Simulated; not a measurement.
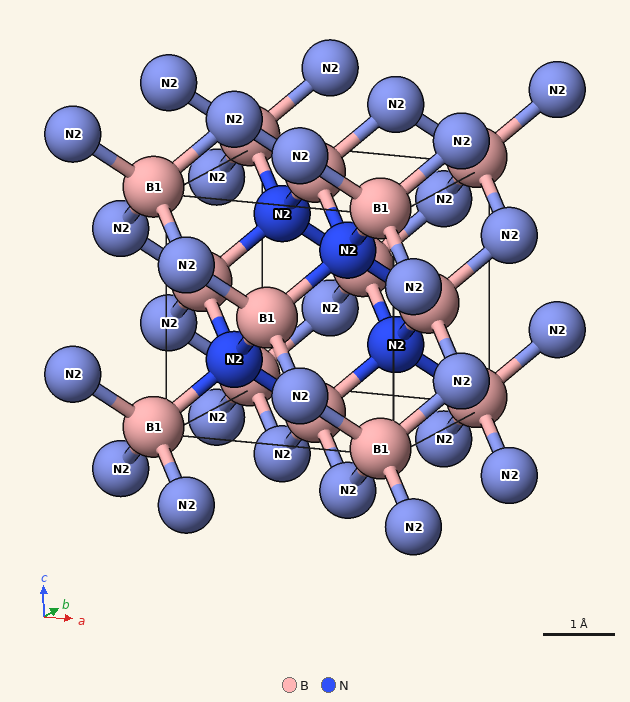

Fig. 1: The input geometry (ball-and-stick view of the cell 4 times as large as that of the calculation, set on its symmetry axes, seen slightly off an axis; neighbours outside the cell are drawn fainter; atoms are numbered from 1 in the order of the input). Near neighbours in the crystal (not all of them lie inside the picture): B has 4 N at 1.51 Å; N has 4 B at 1.51 Å.

# Geometry relaxation of BN

BN (2 atoms in the cell), computed with DFT PBEsol, scalar-relativistic, plane waves, PAW, no spin polarisation.

The structure derives from a Materials Project entry. It belongs to a series of runs on one base structure; here: relaxed again at 50 GPa on a finer mesh. Figures and captions count atoms from 1; the log counts them from 0 in places.

### Input
```yaml
crystal:
  lattice:
    - [2.4504855695, 0.001609444, -0.2210685519]
    - [-1.216671678, 2.1271122467, 0.2210360583]
    - [-1.0477739355, -0.8145973372, 2.0718042102]
  atoms:
    - { symbol: B, position: [1.0740747046, 1.0329422305, 0.1184029351] }
    - { symbol: "N", position: [0.5740742954, 0.2829417695, 0.8684020649] }
basis:
  ecutwfc: 420
kpoints:
  mp_grid: { grid: [14, 14, 14] }
hamiltonian:
  xc: pbesol
scf:
  occupations: { method: fixed }
output:
  forces: true
  stress: true
  eigenvalues: true
relax:
  adjacent_minimum: "off"
  f_tol: 0.001
  max_steps: 60
  cell: { stress_tol: 0.02, p_target: 50.0 }
```

Run on 1 thread of Arm Neoverse V1, 24 GiB of memory available, shared host.

Launch command:
```bash
dft run input.yaml --threads 1 --pin off --max-ram 3072MiB --backend cpu --events-out ev --progress --plain --runs-dir out
```

### What the program printed
```
Warning: the atoms were moved onto the symmetric positions of the space group found under crystal.symmetry.tolerance 1.0e-5 (fractional; no operation is sought that the atoms, as they stand in a round, miss by more than twice it, and no atom is moved by as much as it), and the run uses the moved positions. Before a round's move an operation carried an atom to 1.75e-6 Å from where it should land, the largest such distance. Atom 0 (counting from 0) moved farthest, by 9.47e-7 Å; the longest move in fractions of the cell, of whichever atom, is 0.05 of the tolerance, in 1 round. To run the atoms as typed, lower crystal.symmetry.tolerance until the operations that they miss are no longer found, or set crystal.symmetry.detect: false (a key that needs symmetry detection or time reversal refuses this as the deck is read). The positions used, in the order of the run's atom list: position: [1.0740745, 1.032942, 0.11840250000000002]; position: [0.5740745, 0.282942, 0.8684025]; The lattice was moved too: crystal.lattice misses the space group found at crystal.symmetry.tolerance 1.0e-5 in a digit that the deck types, which is why this is a warning: making the lattice exact moves one of its numbers by a whole unit of that number's last typed decimal, or more. The operation that it misses by the most changes a squared length by the fraction 4.37e-6. The run uses the lattice that is a stretch of the typed one, with no rotation, onto the one that keeps every operation to a double's rounding (on a very oblique basis the stretch itself rounds by more); the deck's lattice vector that moved farthest moved by 3.27e-6 Å. To run the lattice as typed, set crystal.symmetry.detect: false, as for the atoms. crystal.lattice made exact, in Å and degrees: [[2.4504874021888603, 0.001609521612747852, -0.22106868456922774], [-1.216672521637524, 2.1271138755475203, 0.22103619090252513], [-1.0477751288524322, -0.8145977854697688, 2.071801194470482]]. Pasted over the deck's crystal.lattice, beside positions in fractional coordinates, it runs the same cell (given as lengths and angles, that cell in the form's own orientation, a rigid turn of the misfit's size from the one run here, for which a checkpoint.post_process_only pass over this run's state can be refused: where this run relaxes nothing, give such a pass this deck's own crystal.lattice, as typed; behind a relaxation, as crystal.lattice, the state's own cell, identity.cell in its checkpoint.json), and a matrix so pasted ends this notice, except on a very skew basis of the lattice, where the rounding of the pasted numbers themselves can read as a misfit: the cell is then moved again, and that move is told again. The lattice as run is in this notice's lattice.as_run_ang field (Run.prep()["deck_notices"] in Python, the deck_notice line of an events file, deck_notices of dft run --dry-run=json, or deck_notices in record.json in the deck's checkpoint.write directory).
Engine: dft, aarch64-unknown-linux-gnu
Pseudopotentials: kind: paw
Pseudopotential: B, paw, valence charge 3, recommended cutoff 420 eV (normal), B.paw
Pseudopotential: N, paw, valence charge 5, recommended cutoff 420 eV (normal), N.paw
Functional definition: PBEsol
  exchange = pbesol_x
  correlation = pbesol_c
Crystal: 2 atoms, lattice volume = 10.532 Å³
Basis set: ecut = 420 eV, 181 PW (Γ), exchange–correlation on 36×36×36 points (8 copies of the dense FFT grid, shifted against one another)
Bands: 8, of which v1, the nominal top of the filled ones, is band 4 counted from 1 (3 counted from 0)
Symmetry: 24 space group operations
Space group: F-43m (ITA 216), of the structure as read, at distance tolerance 2.2e-5 Å
k-points: 104 of 2744 (time reversal used)
Non-local potential: B, projectors of the file, l = 0: 2, l = 1: 2, l = 2: 1
Non-local potential: N, projectors of the file, l = 0: 2, l = 1: 2, l = 2: 1
PAW form: soft (Blöchl's): semilocal exchange-correlation on the pseudo side does not see the compensation charge
PAW frozen core: B, regenerated for the run's functional, and the local potential with it (the file was generated under x = pbe(κ = 0.804, μ = 0.2195149727645171), c = pbe(β = 0.06672455060314922))
PAW frozen core: N, regenerated for the run's functional, and the local potential with it (the file was generated under x = pbe(κ = 0.804, μ = 0.2195149727645171), c = pbe(β = 0.06672455060314922))
PAW one-centre angular grid: B, 110 points (default); XC on 64 Gauss nodes
PAW one-centre angular grid: N, 110 points (default); XC on 64 Gauss nodes
Initial density: superposition of atomic densities (neutral atoms: chi_scale 0, normalization atom), corrected by the library's trained network
Initial wavefunctions: pseudopotential atomic-orbital guess
Functional: x = pbesol(κ = 0.804, μ = 0.12345679012345678), c = pbesol(β = 0.046)
SCF iter   1: F=—  HF=-533.670679 eV  |F-HF|=—  |Δ(HF+E_count)|=         —  Δρ=1.38e-2  dr2=1.39e-2  ethr=1.77e-3  ⟨swp⟩=3.9  Hψ=4723  notcnv=0  defer=165
preconditioner: auto → none  [insulator: Δε(μ)=4.282 eV  Ē_g=21.595 eV  n_scr=0 (ndim 8)  ℏωp=32.4 eV  f_vac=0.000  ε∞_Penn≈3.2]
SCF iter   2: F=—  HF=-533.666163 eV  |F-HF|=—  |Δ(HF+E_count)|=   4.52e-3  Δρ=3.37e-3  dr2=7.41e-4  ethr=1.74e-4  ⟨swp⟩=2.3  Hψ=1959  notcnv=0  defer=202
SCF iter   3: F=—  HF=-533.665980 eV  |F-HF|=—  |Δ(HF+E_count)|=   1.83e-4  Δρ=1.21e-3  dr2=6.97e-5  ethr=9.27e-6  ⟨swp⟩=3.0  Hψ=1441  notcnv=0  defer=202
SCF iter   4: F=—  HF=-533.665985 eV  |F-HF|=—  |Δ(HF+E_count)|=   5.98e-6  Δρ=1.82e-4  dr2=9.24e-7  ethr=8.71e-7  ⟨swp⟩=2.5  Hψ=1317  notcnv=0  defer=134
iter 5 did not close the SCF: its close was put off for the readings that it lacked (scf_convergence_deferred on its scf_iter line)
SCF iter   5: F=-533.665987 eV  HF=-533.665987 eV  |F-HF|=4.35e-9  |Δ(HF+E_count)|=   1.52e-6  Δρ=7.34e-6  dr2=1.28e-9  ethr=1.16e-8  ⟨swp⟩=2.5  Hψ=1165  notcnv=0  defer=183
SCF iter   6: F=-533.665987 eV  HF=-533.665987 eV  |F-HF|=2.16e-11  |Δ(HF+E_count)|=   5.13e-9  Δρ=6.07e-7  dr2=7.06e-12  ethr=1.60e-11  ⟨swp⟩=3.3  Hψ=3993  notcnv=0
SCF 1 converged in 6 iterations: F = -533.665987 eV  dr2 = 7.06e-12
  greatest PAW one-centre occupation: 0.796 electrons in one spin orbital (limit 2), on the N atom at site 1 (counted from 0), in its partial waves of l = 0
relax step   1: F+E_penalty+E_count = -533.66598702 eV  Δ(F+E_penalty+E_count) = +0.000e0 eV  max|allowed force component| = 1.029e-16 eV/Å  Δτ_max = 0.0000 Å  P = +49.989 GPa  Ω = 10.532 Å³  (6 SCF iters, dr2 threshold 1.00e-7 eV, accepted)
Initial density: handed on by an earlier stage of this run
Initial wavefunctions: pseudopotential atomic-orbital guess (no wavefunctions were taken with the density)
iter 1 solved again at ethr=3.84e-9 eV; its pass at ethr=3.10e-3 eV (dr2=3.07e-7 eV) is discarded
SCF iter   1: F=—  HF=-533.665986 eV  |F-HF|=—  |Δ(HF+E_count)|=         —  Δρ=6.30e-7  dr2=7.94e-12  ethr=3.84e-9  ⟨swp⟩=3.0  Hψ=7147  notcnv=0  defer=170
preconditioner: auto → none  [insulator: Δε(μ)=4.403 eV  Ē_g=21.633 eV  n_scr=0 (ndim 8)  ℏωp=32.4 eV  f_vac=0.000  ε∞_Penn≈3.2]
SCF iter   2: F=-533.665987 eV  HF=-533.665987 eV  |F-HF|=5.68e-12  |Δ(HF+E_count)|=   1.06e-6  Δρ=3.11e-7  dr2=2.01e-12  ethr=1.00e-12  ⟨swp⟩=6.9  Hψ=5191  notcnv=0
SCF 2 converged in 2 iterations: F = -533.665987 eV  dr2 = 2.01e-12
relax step   2: F+E_penalty+E_count = -533.66598702 eV  Δ(F+E_penalty+E_count) = -6.821e-13 eV  max|allowed force component| = 1.665e-16 eV/Å  Δτ_max = 0.0000 Å  P = +49.989 GPa  Ω = 10.532 Å³  stress off target by 1.09e-2 GPa  SCF on the basis re-selected at this cell (its energy is not comparable with the rows above)  (2 SCF iters)
basis re-selected at this cell: Δ(F+E_penalty+E_count) = -6.821e-13 eV, ΔP = -0.000 GPa vs the last step (what re-selecting the basis moved, of the pressure what is left beyond the Pulay correction that the steps carried, after the strain that the cell walked since its last selection, with what the two solves' SCF thresholds leave and, on support functions, any second-order correction that the steps lacked; it is no measure of the basis error at this ecutwfc). This SCF's stress stands 1.09e-2 GPa from its target on what of the cell is left free (relax.cell.stress_tol is 2.00e-2 GPa) and its largest allowed force component is 1.67e-16 eV/Å (relax.f_tol is 1.00e-3 eV/Å): within both
SCF converged after 2 iterations
Free energy (F): -533.665987 eV
Harris-Foulkes:  -533.665987 eV  (|F-HF|=5.68e-12)
Internal energy: -533.665987 eV  (E = F + TS)
E sigma→0 (E₀):  -533.665987 eV
Fermi energy:    13.072653 eV
--- Per-component energies (eV) ---
  E_band       = 36.535368
  E_kinetic    = 192.121922
  E_local      = -163.207757  (includes V_loc(G=0)·N_el)
  E_nonlocal   = 57.877207
  E_hartree    = 45.548836
  E_xc         = -94.426091
  E_vxc        = -117.960674  (∫ρ·V_xc dr)
  E_paw        = -199.291309  (= ΣΔE_a)
  E_vpaw       = -23.393093  (= ΣTr[D̂ρ^β])
  E_aug_tail   = 0.000096  (compensation charges beyond the density's cutoff)
  E_ewald      = -372.331702
  E_core_change = 0.042810  (= ΣΔE_core)
  E_smearing   = -0.000000  (= −TS)
  E_closure    = 0.000000  (closes the sum)
  Σ components = -533.665987   (vs F -533.665987, Δ=0.00e0)
--- Forces (eV/Å), atoms counted from 1 ---
  atom   1  B     -0.00000000    -0.00000000    -0.00000000
  atom   2  N      0.00000000     0.00000000     0.00000000
  max |Σ_I F_I| component: 2.59e-16 eV/Å
--- Stress (GPa, compression-positive) ---
       49.989138       0.000000      -0.000000
        0.000000      49.989138       0.000000
        0.000000       0.000000      49.989138
  P = ⅓ Tr σ = 49.9891 GPa (499.891 kbar)
--- Band table (eV; the first three rows and the last of 104) ---
  k-point 0: bands = ["-8.5449", "13.0727", "13.0727", "13.0727", "22.3829", "22.3829", "22.3829", "25.2180"]
  k-point 1: bands = ["-8.4084", "12.3256", "12.9182", "12.9182", "22.6163", "22.6163", "22.6508", "25.5931"]
  k-point 2: bands = ["-8.0018", "10.5111", "12.5258", "12.5258", "23.1494", "23.1907", "23.1907", "26.5546"]
  k-point 103: bands = ["-1.7714", "4.6021", "5.5041", "5.7182", "22.5399", "27.3528", "28.1942", "30.2458"]
--- Relaxed structure (1 steps of the walk, 1 accepted, 1 SCFs on fresh bases) ---
  F+E_penalty+E_count = -533.66598702 eV   max|allowed force component| = 1.665e-16 eV/Å   (the final SCF, on the basis selected at the relaxed cell)
  cell:  # Å, volume = 10.5323 Å³
    - [2.4504874021888603, 0.001609521612747852, -0.22106868456922774]
    - [-1.216672521637524, 2.1271138755475203, 0.22103619090252513]
    - [-1.0477751288524322, -0.8145977854697688, 2.071801194470482]
  atoms:
    - { symbol: B, position: [1.0740745, 1.0329420000000002, 0.11840250000000002] }
    - { symbol: N, position: [0.5740745000000002, 0.28294200000000014, 0.8684025000000001] }
```

### Trajectory as extended XYZ (Å, eV, eV/Å), 2 frames, from step=1 to step=2
```
2
Lattice="2.4505 0.0016 -0.2211 -1.2167 2.1271 0.2210 -1.0478 -0.8146 2.0718" Properties=species:S:1:pos:R:3:forces:R:3 step=1 energy=-533.66599 pressure_GPa=49.99
B     1.2512    2.1025    0.2362    0.0000   0.0000   0.0000
N     0.1526   -0.1046    1.7348    0.0000   0.0000   0.0000
2
Lattice="2.4505 0.0016 -0.2211 -1.2167 2.1271 0.2210 -1.0478 -0.8146 2.0718" Properties=species:S:1:pos:R:3:forces:R:3 step=2 energy=-533.66599 pressure_GPa=49.99
B     1.2512    2.1025    0.2362    0.0000   0.0000   0.0000
N     0.1526   -0.1046    1.7348    0.0000   0.0000   0.0000
```

### Results in brief

| quantity | value |
| --- | --- |
| outcome | converged |
| space group (tolerance 0.01 Å) | F-43m (216) |
| electrons treated | 8 |
| free energy | −533.6660 eV |
| Fermi energy | 13.073 eV |
| gap on the k-point mesh | 4.40 eV |
| pressure | 49.99 GPa |
| final volume | 10.53 Å³ |
| largest force (length of the vector) at the end | under 0.001 eV/Å |
| final cell | a = 2.460 Å, b = 2.460 Å, c = 2.460 Å, α = 90.00°, β = 120.00°, γ = 120.00° |
| wall time | 3.5 s |
| peak memory | 0.26 GiB |

### Remarks

The program warns: the structure was made exactly symmetric. The cell was relaxed to the target pressure of the input; what is minimised is then the enthalpy E + pV.
